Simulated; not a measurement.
# What a change does: single-point calculation on Ti$_{4}$Ru

System: Ti$_{4}$Ru (5 atoms in the cell).
Method of run 1: Kohn-Sham DFT of a periodic cell, PBEsol, built-in PAW, no spin polarisation.

The structure derives from a Materials Project entry. Text and figures count atoms from 1; the logs count them from 0 in places.

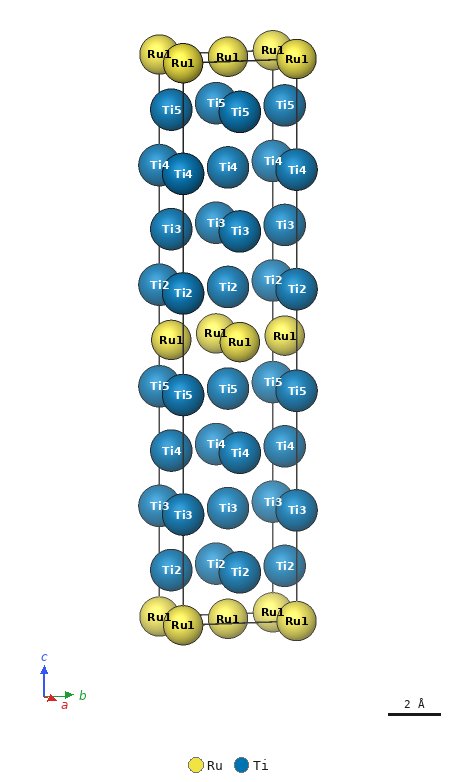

The input geometry (spheres-only view of the cell 4 times as large as that of the calculation, set on its symmetry axes, seen slightly off an axis; atoms are numbered from 1 in the order of the input). An atom can appear more than once, as a periodic image.

Input, run 1:
```yaml
crystal:
  lattice:
    - [0.0, 2.32525678, 11.053935]
    - [1.52563852, 0.0, 11.053935]
    - [1.52563852, 2.32525678, 0.0]
  atoms:
    - { symbol: Ru, position: [0.0, 0.0, 0.0] }
    - { symbol: Ti, position: [0.590384, 0.590384, 0.409616] }
    - { symbol: Ti, position: [0.196926, 0.196926, 0.803074] }
    - { symbol: Ti, position: [0.803074, 0.803074, 0.196926] }
    - { symbol: Ti, position: [0.409616, 0.409616, 0.590384] }
hamiltonian:
  xc: pbesol
  pseudopotentials: { kind: paw }
kpoints:
  mp_grid: { grid: [9, 9, 9] }
scf:
  occupations: { method: fermi_dirac, width: 0.05 }
output:
  forces: true
  stress: true
  eigenvalues: true
  write_density: true
  write_potential: true
  elf: true
  volumetric_format: npy
```

Launched with:
```bash
dft run input.yaml --threads 2 --pin off --max-ram 5632MiB --backend cpu --events-out ev --progress --plain --runs-dir out
```

Hardware: 2 threads of Arm Neoverse V1, 24 GiB of memory available, shared host.

Output, shortened to warnings, some set-up lines, iterations and results (run 1):
```
Basis set: ecut = 420 eV, 1555 PW (Γ), FFT grids on a1−a2, a2, a3, exchange–correlation on 40×150×40 points (8 copies of the dense FFT grid, shifted against one another)
Symmetry: 8 space group operations
k-points: 125 of 729
Initial density: superposition of atomic densities (neutral atoms: chi_scale 0, normalization atom), corrected by the library's trained network
[...]
SCF iter   1: F=—  HF=-15713.030600 eV  |F-HF|=—  |Δ(HF+E_count)|=         —  Δρ=3.73e-2  dr2=1.27e1  ethr=1.77e-3  ⟨swp⟩=4.5  Hψ=15845  notcnv=0  defer=1
SCF iter   2: F=—  HF=-15712.803025 eV  |F-HF|=—  |Δ(HF+E_count)|=   2.28e-1  Δρ=1.57e-2  dr2=2.93e0  ethr=1.77e-3  ⟨swp⟩=2.4  Hψ=6535  notcnv=0  defer=25
SCF iter   3: F=—  HF=-15712.742552 eV  |F-HF|=—  |Δ(HF+E_count)|=   6.05e-2  Δρ=3.71e-3  dr2=1.48e-2  ethr=1.77e-3  ⟨swp⟩=2.0  Hψ=5389  notcnv=0  defer=25
SCF iter   4: F=—  HF=-15712.740353 eV  |F-HF|=—  |Δ(HF+E_count)|=   2.20e-3  Δρ=1.20e-3  dr2=1.41e-2  ethr=2.31e-5  ⟨swp⟩=2.5  Hψ=10128  notcnv=0  defer=14
SCF iter   5: F=—  HF=-15712.739977 eV  |F-HF|=—  |Δ(HF+E_count)|=   3.76e-4  Δρ=2.26e-4  dr2=2.65e-4  ethr=2.21e-5  ⟨swp⟩=1.0  Hψ=4869  notcnv=0  defer=14
SCF iter   6: F=—  HF=-15712.739959 eV  |F-HF|=—  |Δ(HF+E_count)|=   1.78e-5  Δρ=6.69e-5  dr2=9.16e-6  ethr=4.13e-7  ⟨swp⟩=1.1  Hψ=4877  notcnv=0  defer=14
SCF iter   7: F=—  HF=-15712.739969 eV  |F-HF|=—  |Δ(HF+E_count)|=   9.71e-6  Δρ=1.13e-5  dr2=1.46e-7  ethr=1.43e-8  ⟨swp⟩=2.0  Hψ=5933  notcnv=0  defer=14
SCF iter   8: F=-15712.739969 eV  HF=-15712.739969 eV  |F-HF|=2.55e-9  |Δ(HF+E_count)|=   8.22e-9  Δρ=2.59e-6  dr2=3.94e-9  ethr=1.56e-10  ⟨swp⟩=9.9  Hψ=30191  notcnv=0
SCF 1 converged in 8 iterations: F = -15712.739969 eV  dr2 = 3.94e-9
SCF converged after 8 iterations
Free energy (F): -15712.739969 eV
Harris-Foulkes:  -15712.739969 eV  (|F-HF|=2.55e-9)
Internal energy: -15712.676290 eV  (E = F + TS)
E sigma→0 (E₀):  -15712.708129 eV
Entropy (-TS):   -0.063679 eV (-12.736 meV/atom)
Fermi energy:    15.729522 eV
--- Per-component energies (eV) ---
  E_band       = -675.967575
  E_kinetic    = 1611.235411
  E_local      = -5230.496978  (includes V_loc(G=0)·N_el)
  E_nonlocal   = 383.232860
  E_hartree    = 2097.284760
  E_xc         = -578.602145
  E_vxc        = -727.813530  (∫ρ·V_xc dr)
  E_paw        = -7490.748489  (= ΣΔE_a)
  E_vpaw       = -906.695391  (= ΣTr[D̂ρ^β])
  E_aug_tail   = 0.000295  (compensation charges beyond the density's cutoff)
  E_ewald      = -6505.392837
  E_core_change = 0.810833  (= ΣΔE_core)
  E_smearing   = -0.063679  (= −TS)
  E_closure    = 0.000000  (closes the sum)
  Σ components = -15712.739969   (vs F -15712.739969, Δ=0.00e0)
--- Forces (eV/Å), atoms counted from 1 ---
  atom   1  Ru     0.00000000     0.00000000     0.00000000
  atom   2  Ti     0.00000000     0.00000000    -0.08705409
  atom   3  Ti     0.00000000     0.00000000    -0.04646301
  atom   4  Ti     0.00000000     0.00000000     0.04646301
  atom   5  Ti     0.00000000     0.00000000     0.08705409
  max |Σ_I F_I| component: 1.39e-17 eV/Å
--- Stress (GPa, compression-positive) ---
        0.214206       0.000000       0.000000
        0.000000       1.430153       0.000000
        0.000000       0.000000      -1.190535
  P = ⅓ Tr σ = 0.1513 GPa (1.513 kbar)
```

For run 2 the input was changed thus:
```diff
-    - [0.0, 2.32525678, 11.053935]
-    - [1.52563852, 0.0, 11.053935]
-    - [1.52563852, 2.32525678, 0.0]
+    - [0.0, 2.372711, 11.053935]
+    - [1.556774, 0.0, 11.053935]
+    - [1.556774, 2.372711, 0.0]
```

Predict how the results change.

With the same functional and potentials, run 2 lies 9.8 meV per atom higher. The pressure goes from 0.15 to −5.43 GPa. The largest force goes from 0.087 to 0.279 eV/Å. The volume per atom goes from 15.69 to 16.33 Å³. The number of SCF iterations is the same. The plane waves at Γ go from 1555 to 1603.

Output, shortened to warnings, some set-up lines, iterations and results (run 2):
```
Basis set: ecut = 420 eV, 1603 PW (Γ), FFT grids on a1−a2, a2, a3, exchange–correlation on 40×150×40 points (8 copies of the dense FFT grid, shifted against one another)
Symmetry: 8 space group operations
k-points: 125 of 729
Initial density: superposition of atomic densities (neutral atoms: chi_scale 0, normalization atom), corrected by the library's trained network
[...]
SCF iter   1: F=—  HF=-15712.895027 eV  |F-HF|=—  |Δ(HF+E_count)|=         —  Δρ=3.18e-2  dr2=9.22e0  ethr=1.77e-3  ⟨swp⟩=4.6  Hψ=15955  notcnv=0  defer=1
SCF iter   2: F=—  HF=-15712.731085 eV  |F-HF|=—  |Δ(HF+E_count)|=   1.64e-1  Δρ=1.20e-2  dr2=1.73e0  ethr=1.77e-3  ⟨swp⟩=2.3  Hψ=6517  notcnv=0  defer=17
SCF iter   3: F=—  HF=-15712.693348 eV  |F-HF|=—  |Δ(HF+E_count)|=   3.77e-2  Δρ=2.70e-3  dr2=3.09e-2  ethr=1.77e-3  ⟨swp⟩=1.0  Hψ=4860  notcnv=0  defer=17
SCF iter   4: F=—  HF=-15712.690927 eV  |F-HF|=—  |Δ(HF+E_count)|=   2.42e-3  Δρ=6.45e-4  dr2=1.63e-3  ethr=4.83e-5  ⟨swp⟩=2.7  Hψ=6459  notcnv=0  defer=15
SCF iter   5: F=—  HF=-15712.690820 eV  |F-HF|=—  |Δ(HF+E_count)|=   1.07e-4  Δρ=1.67e-4  dr2=4.09e-5  ethr=2.54e-6  ⟨swp⟩=2.1  Hψ=6384  notcnv=0  defer=7
SCF iter   6: F=—  HF=-15712.690826 eV  |F-HF|=—  |Δ(HF+E_count)|=   5.84e-6  Δρ=4.37e-5  dr2=2.49e-6  ethr=6.39e-8  ⟨swp⟩=1.9  Hψ=7127  notcnv=0  defer=7
SCF iter   7: F=—  HF=-15712.690825 eV  |F-HF|=—  |Δ(HF+E_count)|=   4.65e-7  Δρ=8.98e-6  dr2=1.76e-7  ethr=3.89e-9  ⟨swp⟩=2.0  Hψ=6944  notcnv=0  defer=7
SCF iter   8: F=-15712.690825 eV  HF=-15712.690825 eV  |F-HF|=5.96e-9  |Δ(HF+E_count)|=   8.44e-9  Δρ=2.08e-6  dr2=6.66e-9  ethr=1.56e-10  ⟨swp⟩=9.2  Hψ=29142  notcnv=0
SCF 1 converged in 8 iterations: F = -15712.690825 eV  dr2 = 6.66e-9
SCF converged after 8 iterations
Free energy (F): -15712.690825 eV
Harris-Foulkes:  -15712.690825 eV  (|F-HF|=5.96e-9)
Internal energy: -15712.625259 eV  (E = F + TS)
E sigma→0 (E₀):  -15712.658042 eV
Entropy (-TS):   -0.065566 eV (-13.113 meV/atom)
Fermi energy:    14.992988 eV
--- Per-component energies (eV) ---
  E_band       = -723.839241
  E_kinetic    = 1605.291744
  E_local      = -5332.886804  (includes V_loc(G=0)·N_el)
  E_nonlocal   = 382.764950
  E_hartree    = 2125.691628
  E_xc         = -576.520485
  E_vxc        = -725.030649  (∫ρ·V_xc dr)
  E_paw        = -7489.922889  (= ΣΔE_a)
  E_vpaw       = -905.358420  (= ΣTr[D̂ρ^β])
  E_aug_tail   = 0.000298  (compensation charges beyond the density's cutoff)
  E_ewald      = -6427.854535
  E_core_change = 0.810833  (= ΣΔE_core)
  E_smearing   = -0.065566  (= −TS)
  E_closure    = 0.000000  (closes the sum)
  Σ components = -15712.690825   (vs F -15712.690825, Δ=0.00e0)
--- Forces (eV/Å), atoms counted from 1 ---
  atom   1  Ru     0.00000000    -0.00000000    -0.00000000
  atom   2  Ti     0.00000000     0.00000000    -0.27937152
  atom   3  Ti    -0.00000000    -0.00000000     0.01232495
  atom   4  Ti     0.00000000     0.00000000    -0.01232495
  atom   5  Ti    -0.00000000    -0.00000000     0.27937152
  max |Σ_I F_I| component: 6.11e-30 eV/Å
--- Stress (GPa, compression-positive) ---
       -5.766048       0.000000       0.000000
        0.000000      -5.175825       0.000000
        0.000000       0.000000      -5.350396
  P = ⅓ Tr σ = -5.4308 GPa (-54.308 kbar)
```

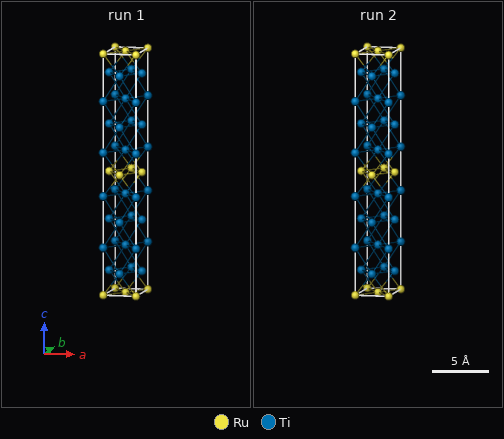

The two input geometries at one scale (ball-and-stick view of the cell 4 times as large as that of the calculation, set on its symmetry axes, seen slightly off an axis). No atom moves by more than 0.005 Å relative to the cell. The volume changes by +4.1 %, with a 3.051 → 3.114 Å (+2.0 %), b 4.651 → 4.745 Å (+2.0 %), c stays at 22.108 Å. Among the contacts that change: Ti–Ti 2.781 → 2.838 Å, Ru–Ru 2.781 → 2.838 Å, Ru–Ti 2.514 → 2.533 Å, Ti–Ti 2.799 → 2.816 Å.

The two runs side by side:

```csv
quantity,run 1,run 2
outcome,converged,converged
free energy per atom (eV),−3142.5480,−3142.5382
"energy per atom, smearing taken to zero (eV)",−3142.5416,−3142.5316
gap on the mesh (eV),0.00,0.00
pressure (GPa),0.15,−5.43
volume per atom (Å³),15.69,16.33
largest force (eV/Å),0.087,0.279
SCF iterations,8,8
irreducible k-points,125,125
plane waves at Γ,1555,1603
wall time (shared host),15 s,15 s
```

For run 2: The cell is under a tension of 5.4 GPa at this level, so it is not at its equilibrium volume.
